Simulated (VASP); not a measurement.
# A VASP study of Au (Gold) (PBEsol): structure first, properties next, part 2 of 5

How well does PBEsol reproduce what experiment finds for Au (Gold)? The cell is relaxed first, and properties follow on it. Left out of this account: 1 further run (phonons: it ended without a result to show). The start is a cell from a database of measured crystal structures.

VASP 6.6.1, plane waves and PAW; the level of theory is named at each step.

Still holding for the runs below: This run has no spin polarisation. Its electron count is odd, so without a moment it is a metal by construction.

So far. Step 2 (Relaxing cell and atoms (PBEsol)): It ends with forces that vanish by symmetry and a pressure of -0.03 GPa. The volume lies +0.7 % from that of the database's start. Step 3 (Density, ELF and potential (PBEsol)): In this run the pressure is 0.01 GPa, small enough to go on.

The database entry behind the starting cell differs from later determinations by our own check (about 0.15 % short), so it need not match the best structure at ambient conditions.

**4. Band structure (PBEsol)**

Level of this step: PBEsol; plane waves and PAW (Au) (VASP).

The mesh alone shows little of the dispersion and can miss band extrema, so KPOINTS_OPT adds a path through the symmetry points after the self-consistent cycle.

Contents of INCAR:

```
SYSTEM = Au
PREC = Accurate
ENCUT = 400
EDIFF = 1E-06
NELM = 100
ISMEAR = 1
SIGMA = 0.2
LREAL = .FALSE.
ALGO = Normal
GGA = PS
NBANDS = 16
LASPH = .TRUE.
LORBIT = 11
LWAVE = .FALSE.
LCHARG = .FALSE.
KPAR = 2
```

Contents of POSCAR:

```
Au
1.0
    0.0000000000      2.0404236080      2.0404236080
    2.0404236080      0.0000000000      2.0404236080
    2.0404236080      2.0404236080      0.0000000000
Au
1
Direct
    0.0000000000      0.0000000000      0.0000000000
```

Contents of KPOINTS:

```
Automatic mesh
0
Gamma
9 9 9
0 0 0
```

Contents of KPOINTS_OPT:

```
Line mode
16
Line-mode
Reciprocal
  0.00000000   0.00000000   0.00000000 GAMMA
  0.50000000   0.00000000   0.50000000 X

  0.50000000   0.00000000   0.50000000 X
  0.50000000   0.25000000   0.75000000 W

  0.50000000   0.25000000   0.75000000 W
  0.37500000   0.37500000   0.75000000 K

  0.37500000   0.37500000   0.75000000 K
  0.00000000   0.00000000   0.00000000 GAMMA

  0.00000000   0.00000000   0.00000000 GAMMA
  0.50000000   0.50000000   0.50000000 L

  0.50000000   0.50000000   0.50000000 L
  0.62500000   0.25000000   0.62500000 U

  0.62500000   0.25000000   0.62500000 U
  0.50000000   0.25000000   0.75000000 W

  0.50000000   0.25000000   0.75000000 W
  0.50000000   0.50000000   0.50000000 L

  0.50000000   0.50000000   0.50000000 L
  0.37500000   0.37500000   0.75000000 K

  0.62500000   0.25000000   0.62500000 U
  0.50000000   0.00000000   0.50000000 X
```

Potentials, in the order of the species: Au (PBE family, release 64).

Run with:

```bash
$ mpirun -np 2 vasp_std
```

The program printed:

```text
[banner, memory and clock lines left out]
running    2 mpi-ranks, on    1 nodes
 distrk:  each k-point on    1 cores,    2 groups
 distr:  one band on    1 cores,    1 groups

 POSCAR found type information on POSCAR Au
 POSCAR found :  1 types and       1 ions
 [... a notice as in an earlier step ...]

 LDA part: xc-table for (Slater+PW92), standard interpolation
 POSCAR, INCAR and KPOINTS ok, starting setup
 FFT: planning ... GRIDC
 FFT: planning ... GRID_SOFT
 FFT: planning ... GRID
 WAVECAR not read
 entering main loop
       N       E                     dE             d eps       ncg     rms          rms(c)
DAV:   1     0.440727880428E+02    0.44073E+02   -0.43891E+03  1168   0.480E+02
DAV:   2    -0.358112498509E+01   -0.47654E+02   -0.44678E+02  1496   0.144E+02
DAV:   3    -0.428150147797E+01   -0.70038E+00   -0.70011E+00  1400   0.162E+01
DAV:   4    -0.428377490819E+01   -0.22734E-02   -0.22734E-02  1488   0.104E+00
DAV:   5    -0.428378957663E+01   -0.14668E-04   -0.14668E-04  1368   0.758E-02    0.962E+00
DAV:   6    -0.397284192197E+01    0.31095E+00   -0.72791E-01  1488   0.551E+00    0.595E+00
DAV:   7    -0.395131297183E+01    0.21529E-01   -0.58222E-02  1592   0.157E+00    0.289E+00
DAV:   8    -0.394835692887E+01    0.29560E-02   -0.10484E-03  1264   0.223E-01    0.275E-01
DAV:   9    -0.394834498879E+01    0.11940E-04   -0.46503E-05  1520   0.407E-02    0.401E-02
DAV:  10    -0.394834601847E+01   -0.10297E-05   -0.19591E-06  1368   0.873E-03    0.112E-03
DAV:  11    -0.394834610906E+01   -0.90596E-07   -0.52092E-08   776   0.133E-03
   1 F= -.39483461E+01 E0= -.39486915E+01  d E =0.103620E-02
 Start KPOINTS_OPT (optional k-point list driver)
k-point batch [1-35\160]
       N       E                     dE             ncg
DAV:   1     0.360196114109E+04   -0.92989E+04     1144
DAV:   2     0.193933688659E+04   -0.16626E+04     1544
DAV:   3     0.191341331121E+04   -0.25924E+02     1432
DAV:   4     0.191330541591E+04   -0.10790E+00     1464
DAV:   5     0.191330455745E+04   -0.85847E-03     1400
DAV:   6     0.191330454958E+04   -0.78682E-05     1472
DAV:   7     0.191330454951E+04   -0.68944E-07     1144
[...]
k-point batch [141-160\160]
       N       E                     dE             ncg
DAV:   1     0.890222336942E+04   -0.74787E+04      648
DAV:   2     0.797487203766E+04   -0.92735E+03      888
DAV:   3     0.796161916204E+04   -0.13253E+02      904
DAV:   4     0.796156649366E+04   -0.52668E-01      880
DAV:   5     0.796156610285E+04   -0.39081E-03      888
DAV:   6     0.796156609942E+04   -0.34293E-05      856
DAV:   7     0.796156609939E+04   -0.28836E-07      720
```

Wall time 5.8 s (2 MPI ranks of Intel Xeon 6975P-C (Granite Rapids), shared host); peak memory 0.24 GiB; 10 s of CPU time.

From OUTCAR (step 4):

```text
The static configuration has the point symmetry O_h .

 Found     35 irreducible k-points:

   k-points           NKPTS =     35   k-points in BZ     NKDIM =     35   number of bands    NBANDS=     16

   NELECT =      11.0000    total number of electrons

 E-fermi :   9.2307

 k-point     4 :       0.3333    0.0000    0.0000
  band No.  band energies     occupation
    ...
      2       4.7953      2.00000
      3       4.7953      2.00000
      4       5.3328      2.00000
      5       6.7927      2.00000
      6       6.7927      2.00000
      7      17.1896      0.00000
      8      24.1633      0.00000
      9      28.1657      0.00000
     10      28.1657      0.00000
     11      32.4890      0.00000
    ...

 k-point     5 :       0.4444    0.0000    0.0000
  band No.  band energies     occupation
    ...
      2       4.6289      2.00000
      3       4.6289      2.00000
      4       7.3110      2.00000
      5       7.3110      2.00000
      6       7.6169      2.00000
      7      13.2705      0.00000
      8      23.3721      0.00000
      9      26.6594      0.00000
     10      26.6594      0.00000
     11      34.0642      0.00000
    ...

  Total        0.0012660      0.0012660      0.0012660     -0.0000000      0.0000000     -0.0000000
  in kB        0.1193841      0.1193841      0.1193841     -0.0000000      0.0000000     -0.0000000
  external PRESSURE =       0.1193841 kB  Pullay stress =       0.0000000 kB

 POSITION                                       TOTAL-FORCE (eV/Angst)
 -----------------------------------------------------------------------------------
      0.00000      0.00000      0.00000         0.000000     -0.000000      0.000000
 -----------------------------------------------------------------------------------
    total drift:                                0.000000     -0.000000      0.000000

  FREE ENERGIE OF THE ION-ELECTRON SYSTEM (eV)
  ---------------------------------------------------
  free  energy   TOTEN  =        -3.9483461091 eV

  energy  without entropy=       -3.9493823045  energy(sigma->0) =       -3.94869151

[... 12 parts as in an earlier step ...]

[... 1 further part left out ...]
```

Spin-orbit coupling is off here; with elements this heavy it splits and shifts levels by tenths of an eV or more.

Numbers from this step:

```yaml
bands: 16
pressure: 0.01194 GPa
```

The electronic bands at the labelled points (eV, zero at the Fermi level; # counts the bands kept):

```
    point     #2     #3     #4     #5     #6     #7     #8
        Γ  -4.59  -4.59  -4.59  -3.05  -3.05  14.60  18.61
        X  -6.67  -1.88  -1.52  -1.52   1.05   5.87  10.06
        W  -5.07  -5.07  -3.21  -1.51   4.80   6.37   6.37
        K  -5.76  -3.74  -2.77  -1.97   3.92   4.74   7.52
        Γ  -4.59  -4.59  -4.59  -3.05  -3.05  14.60  18.61
        L  -4.63  -4.63  -1.84  -1.84  -0.94   3.17  14.03
        U  -5.76  -3.74  -2.77  -1.97   3.92   4.74   7.52
        W  -5.07  -5.07  -3.21  -1.51   4.80   6.37   6.37
        L  -4.63  -4.63  -1.84  -1.84  -0.94   3.17  14.03
        K  -5.76  -3.74  -2.77  -1.97   3.92   4.74   7.52
jump to U  -5.76  -3.74  -2.77  -1.97   3.92   4.74   7.52
        X  -6.67  -1.88  -1.52  -1.52   1.05   5.87  10.06
```

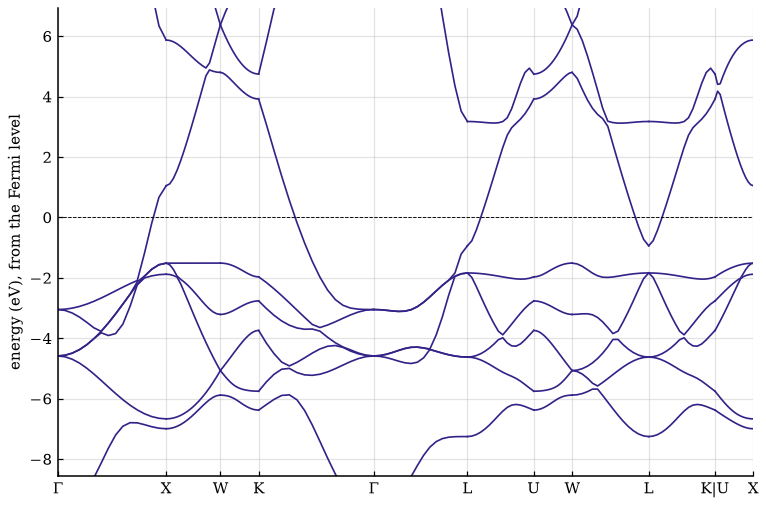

Electronic bands along the path.

There is no gap at this level.

**5. Total and projected DOS (PBEsol)**

Here the states are counted by energy and projected on the atoms. The mesh is finer than in the run before.

Changes to INCAR since step 4:

```diff
@@ -5,3 +5,3 @@
 NELM = 100
-ISMEAR = 1
+ISMEAR = -5
 SIGMA = 0.2
@@ -16 +16,2 @@
 KPAR = 2
+NEDOS = 2001
```

POSCAR is that of step 4.

Contents of KPOINTS:

```
Automatic mesh
0
Gamma
14 14 14
0 0 0
```

Run with:

```bash
$ mpirun -np 2 vasp_std
```

The program printed:

```text
[... set-up lines as in an earlier step ...]
 entering main loop
       N       E                     dE             d eps       ncg     rms          rms(c)
DAV:   1     0.450144426526E+02    0.45014E+02   -0.43839E+03  3488   0.484E+02
DAV:   2    -0.353668622041E+01   -0.48551E+02   -0.45763E+02  4592   0.145E+02
DAV:   3    -0.426125478196E+01   -0.72457E+00   -0.72386E+00  4128   0.163E+01
DAV:   4    -0.426371139943E+01   -0.24566E-02   -0.24564E-02  4336   0.108E+00
DAV:   5    -0.426372776097E+01   -0.16362E-04   -0.16358E-04  4144   0.786E-02    0.967E+00
DAV:   6    -0.395001413412E+01    0.31371E+00   -0.72352E-01  4360   0.552E+00    0.596E+00
DAV:   7    -0.392716975638E+01    0.22844E-01   -0.65574E-02  4792   0.166E+00    0.288E+00
DAV:   8    -0.392417385385E+01    0.29959E-02   -0.16319E-03  3720   0.292E-01    0.335E-01
DAV:   9    -0.392415457677E+01    0.19277E-04   -0.13700E-05  4592   0.245E-02    0.128E-02
DAV:  10    -0.392415756800E+01   -0.29912E-05   -0.11179E-06  4016   0.606E-03    0.132E-03
DAV:  11    -0.392415760752E+01   -0.39522E-07   -0.73926E-08  2240   0.184E-03
   1 F= -.39241576E+01 E0= -.39241576E+01  d E =0.000000E+00
 -----------------------------------------------------------------------------
|                                                                             |
|           W    W    AA    RRRRR   N    N  II  N    N   GGGG   !!!           |
|           W    W   A  A   R    R  NN   N  II  NN   N  G    G  !!!           |
|           W    W  A    A  R    R  N N  N  II  N N  N  G       !!!           |
|           W WW W  AAAAAA  RRRRR   N  N N  II  N  N N  G  GGG   !            |
|           WW  WW  A    A  R   R   N   NN  II  N   NN  G    G                |
|           W    W  A    A  R    R  N    N  II  N    N   GGGG   !!!           |
|                                                                             |
|     Tetrahedron method does not include variations of the Fermi             |
|     occupations, so forces and stress will be inaccurate. We suggest        |
|     using a different smearing scheme ISMEAR = 1 or 2 for metals in         |
|     relaxations.                                                            |
|                                                                             |
 -----------------------------------------------------------------------------
```

Run time: 4.8 s. Hardware: 2 MPI ranks; peak memory 0.25 GiB.

From OUTCAR (step 5):

```text
   k-points           NKPTS =    104   k-points in BZ     NKDIM =    104   number of bands    NBANDS=     16

   NELECT =      11.0000    total number of electrons

 E-fermi :   9.3746

 k-point     1 :       0.0000    0.0000    0.0000
  band No.  band energies     occupation
    ...
      2       4.6328      2.00000
      3       4.6328      2.00000
      4       4.6328      2.00000
      5       6.1709      2.00000
      6       6.1709      2.00000
      7      23.8250      0.00000
      8      27.8371      0.00000
      9      27.8371      0.00000
     10      27.8371      0.00000
     11      32.7138      0.00000
    ...

  Total       -0.0025410     -0.0025410     -0.0025410     -0.0000000      0.0000000      0.0000000
  in kB       -0.2396202     -0.2396202     -0.2396202     -0.0000000      0.0000000      0.0000000
  external PRESSURE =      -0.2396202 kB  Pullay stress =       0.0000000 kB

 POSITION                                       TOTAL-FORCE (eV/Angst)
 -----------------------------------------------------------------------------------
      0.00000      0.00000      0.00000         0.000000      0.000000      0.000000
 -----------------------------------------------------------------------------------
    total drift:                                0.000000      0.000000      0.000000

  FREE ENERGIE OF THE ION-ELECTRON SYSTEM (eV)
  ---------------------------------------------------
  free  energy   TOTEN  =        -3.9241576075 eV

  energy  without entropy=       -3.9241576075  energy(sigma->0) =       -3.92415761

[... 6 parts as in an earlier step ...]

[... 10 further parts left out ...]
```

With tetrahedra the forces and stress of a metal are not exact derivatives of the energy.

Numbers from this step:

| Quantity | Value |
| --- | --- |
| irreducible k-points | 104 |
| free energy (TOTEN) | -3.924 eV |
| Fermi energy | 9.375 eV |
| pressure | -0.02396 GPa |
| DOS at the Fermi level | 0.2837 states/eV/cell |

The density of states has structure finer than the step of the table below, so its rows give means over 1 eV, whole bins alone (the curve runs from -12.0 to 7.91 eV). Peaks (eV: height): total -6.6: 1.89, -4.5: 3.77, -3.4: 2.18, -2.1: 3.10; Au d -6.5: 1.32, -4.5: 3.22, -3.4: 1.94, -2.1: 2.97; Au p -5.5: 0.0823, -4.5: 0.135, -3.9: 0.0798, 5.6: 0.124; Au s -6.9: 0.217, -4.5: 0.0645, 3.3: 0.149, 5.5: 0.117.

States under -12.0 eV and over 7.9 eV are left out. Table of density of states by energy, zero at the Fermi level; means over each step; values in states/eV/cell:

```
energy (eV)   total     Au d     Au p     Au s
        -11       0        0        0        0
        -10  0.0160   6.0e-6   2.3e-4  0.00933
         -9  0.0893  0.00199  0.00360   0.0486
         -8   0.190   0.0238   0.0117   0.0853
         -7    1.07    0.608   0.0349    0.183
         -6    1.55     1.18   0.0508   0.0605
         -5    2.14     1.75   0.0762   0.0315
         -4    2.02     1.71   0.0726   0.0284
         -3    1.79     1.62   0.0369   0.0169
         -2    1.71     1.60   0.0216   0.0186
         -1   0.287    0.183   0.0328   0.0303
          0   0.288    0.142   0.0487   0.0410
          1   0.287    0.112   0.0602   0.0494
          2   0.270   0.0860   0.0556   0.0641
          3   0.299   0.0797   0.0486    0.101
          4   0.268   0.0652   0.0523   0.0830
          5   0.357   0.0682   0.0954   0.0915
          6   0.345   0.0588   0.0924   0.0942
          7   0.278   0.0434   0.0817   0.0674
```

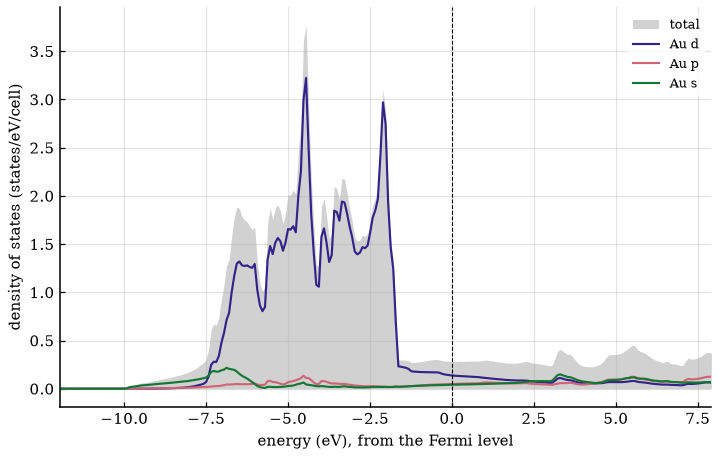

Density of states against energy.

The finer mesh and the other smearing move the Fermi level by +0.14 eV from the 9×9×9 run, one measure of the sampling error in the zero of the bands above. Of the states within 0.3 eV of the Fermi level, the largest shares in the PAW spheres are Au d 49 %, Au p 17 % and Au s 15 %. The rest lies in smaller channels or between the spheres.

**6. Volume scan with PBEsol, volume scale 0.94**

An equation of state needs energies on both sides of the minimum, all on one mesh and cutoff.

Contents of INCAR:

```
SYSTEM = Au
PREC = Accurate
ENCUT = 400
EDIFF = 1E-06
NELM = 100
ISMEAR = 1
SIGMA = 0.2
LREAL = .FALSE.
ALGO = Normal
GGA = PS
NBANDS = 11
LASPH = .TRUE.
LORBIT = 11
LWAVE = .FALSE.
LCHARG = .FALSE.
KPAR = 2
ISIF = 2
```

Contents of POSCAR:

```
Au
1.0
    0.0000000000      1.9987706223      1.9987706223
    1.9987706223      0.0000000000      1.9987706223
    1.9987706223      1.9987706223      0.0000000000
Au
1
Direct
    0.0000000000      0.0000000000      0.0000000000
```

Contents of KPOINTS:

```
Automatic mesh
0
Gamma
9 9 9
0 0 0
```

Run with:

```bash
$ mpirun -np 2 vasp_std
```

The program printed:

```text
[... set-up lines as in an earlier step ...]
 entering main loop
       N       E                     dE             d eps       ncg     rms          rms(c)
DAV:   1     0.326111896896E+02    0.32611E+02   -0.48386E+03   914   0.705E+02
DAV:   2    -0.388272490843E+01   -0.36494E+02   -0.34196E+02   866   0.162E+02
DAV:   3    -0.424233764198E+01   -0.35961E+00   -0.35950E+00   860   0.154E+01
DAV:   4    -0.424353305323E+01   -0.11954E-02   -0.11954E-02   875   0.102E+00
DAV:   5    -0.424354137480E+01   -0.83216E-05   -0.83217E-05   878   0.816E-02    0.117E+01
DAV:   6    -0.393918858255E+01    0.30435E+00   -0.80385E-01   830   0.771E+00    0.706E+00
DAV:   7    -0.391201942017E+01    0.27169E-01   -0.92324E-02   869   0.258E+00    0.304E+00
DAV:   8    -0.390865420601E+01    0.33652E-02   -0.31539E-03   833   0.551E-01    0.315E-01
DAV:   9    -0.390864095896E+01    0.13247E-04   -0.16082E-05   863   0.393E-02    0.109E-02
DAV:  10    -0.390864413724E+01   -0.31783E-05   -0.10937E-06   803   0.800E-03    0.109E-03
DAV:  11    -0.390864422314E+01   -0.85894E-07   -0.47537E-08   451   0.195E-03
   1 F= -.39086442E+01 E0= -.39089707E+01  d E =0.979350E-03
```

Run time: 1.8 s. Hardware: 2 MPI ranks; peak memory 0.22 GiB.

OUTCAR, selected parts (step 6):

```text
   ENCUT  =  400.0 eV  29.40 Ry    5.42 a.u.   4.61  4.61  4.61*2*pi/ulx,y,z

   NELECT =      11.0000    total number of electrons

 E-fermi :  10.1593

 k-point     1 :       0.0000    0.0000    0.0000
  band No.  band energies     occupation
    ...
      2       5.3648      2.00000
      3       5.3648      2.00000
      4       5.3648      2.00000
      5       7.0782      2.00000
      6       7.0782      2.00000
      7      24.7958      0.00000
      8      29.1626      0.00000
      9      29.1626      0.00000
     10      29.1626      0.00000
     11      34.2431      0.00000

  Total        1.3007923      1.3007923      1.3007923      0.0000000      0.0000000      0.0000000
  in kB      130.4967444    130.4967444    130.4967444      0.0000000      0.0000000      0.0000000
  external PRESSURE =     130.4967444 kB  Pullay stress =       0.0000000 kB

 POSITION                                       TOTAL-FORCE (eV/Angst)
 -----------------------------------------------------------------------------------
      0.00000      0.00000      0.00000         0.000000      0.000000      0.000000
 -----------------------------------------------------------------------------------
    total drift:                                0.000000     -0.000000     -0.000000

  FREE ENERGIE OF THE ION-ELECTRON SYSTEM (eV)
  ---------------------------------------------------
  free  energy   TOTEN  =        -3.9086442231 eV

  energy  without entropy=       -3.9096235727  energy(sigma->0) =       -3.90897067

[... 4 parts as in an earlier step ...]

[... 12 further parts left out ...]
```

The scan keeps the cell's shape and the fractional positions fixed.

This step gave:

```
bands                   : 11
irreducible k-points    : 35
free energy (TOTEN)     : -3.909 eV
energy at zero smearing : -3.909 eV
Fermi energy            : 10.16 eV
pressure                : 13.05 GPa
```

The pressure here is 13.05 GPa.

**7. Volume scan with PBEsol, volume scale 0.96**

INCAR is that of step 6.

Contents of POSCAR:

```
Au
1.0
    0.0000000000      2.0128469355      2.0128469355
    2.0128469355      0.0000000000      2.0128469355
    2.0128469355      2.0128469355      0.0000000000
Au
1
Direct
    0.0000000000      0.0000000000      0.0000000000
```

KPOINTS is that of step 6.

Run with:

```bash
$ mpirun -np 2 vasp_std
```

The program printed:

```text
[... set-up lines as in an earlier step ...]
 entering main loop
       N       E                     dE             d eps       ncg     rms          rms(c)
DAV:   1     0.378115340340E+02    0.37812E+02   -0.49045E+03   850   0.711E+02
DAV:   2    -0.382974607635E+01   -0.41641E+02   -0.39008E+02   881   0.168E+02
DAV:   3    -0.426553416947E+01   -0.43579E+00   -0.43545E+00   875   0.167E+01
DAV:   4    -0.426692021459E+01   -0.13860E-02   -0.13860E-02   848   0.110E+00
DAV:   5    -0.426692994783E+01   -0.97332E-05   -0.97329E-05   890   0.874E-02    0.109E+01
DAV:   6    -0.395955713744E+01    0.30737E+00   -0.84018E-01   839   0.783E+00    0.667E+00
DAV:   7    -0.393447138335E+01    0.25086E-01   -0.83706E-02   869   0.244E+00    0.300E+00
DAV:   8    -0.393125174681E+01    0.32196E-02   -0.21674E-03   833   0.458E-01    0.286E-01
DAV:   9    -0.393124435410E+01    0.73927E-05   -0.87356E-06   869   0.271E-02    0.950E-03
DAV:  10    -0.393124721100E+01   -0.28569E-05   -0.99944E-07   821   0.808E-03    0.587E-04
DAV:  11    -0.393124727729E+01   -0.66290E-07   -0.30299E-08   454   0.152E-03
   1 F= -.39312473E+01 E0= -.39317050E+01  d E =0.137330E-02
```

Elapsed: 2 s, on 2 MPI ranks; peak memory 0.23 GiB.

From OUTCAR (step 7):

```text
   ENCUT  =  400.0 eV  29.40 Ry    5.42 a.u.   4.64  4.64  4.64*2*pi/ulx,y,z

   NELECT =      11.0000    total number of electrons

 E-fermi :   9.8078

 k-point     1 :       0.0000    0.0000    0.0000
  band No.  band energies     occupation
    ...
      2       5.1145      2.00000
      3       5.1145      2.00000
      4       5.1145      2.00000
      5       6.7662      2.00000
      6       6.7662      2.00000
      7      24.4623      0.00000
      8      28.7074      0.00000
      9      28.7074      0.00000
     10      28.7074      0.00000
     11      33.7166      0.00000

  Total        0.8286387      0.8286387      0.8286387      0.0000000      0.0000000     -0.0000000
  in kB       81.3979618     81.3979618     81.3979618      0.0000000      0.0000000     -0.0000000
  external PRESSURE =      81.3979618 kB  Pullay stress =       0.0000000 kB

  FREE ENERGIE OF THE ION-ELECTRON SYSTEM (eV)
  ---------------------------------------------------
  free  energy   TOTEN  =        -3.9312472773 eV

  energy  without entropy=       -3.9326205728  energy(sigma->0) =       -3.93170504

[... 6 parts as in an earlier step ...]

[... 11 further parts left out ...]
```

Numbers from this step:

```
free energy (TOTEN)     : -3.931 eV
energy at zero smearing : -3.932 eV
Fermi energy            : 9.808 eV
pressure                : 8.140 GPa
```

The pressure falls from 13.05 to 8.14 GPa.

The run ends at a pressure of 8.14 GPa.

[end of part 2 of 5]

[Lines on the potential files, build, host, timing and source positions are cut from VASP's logs without a mark.]

[Logs are printed without paths, hosts, clocks, repeated set-up lines and the standing remarks that a program may print on its own settings, such as how far it seeks lower states.]

[Hosts, paths, dates, database ids (printed as entryN), source tags and the programs' standing remarks are cut or masked in the printed files.]

[A measured line is paired with the nearest computed mode of its activity, which favours agreement.]

[In band tables of VASP the shares of atoms and orbitals are scaled to a sum of 1 inside the atoms' spheres.]
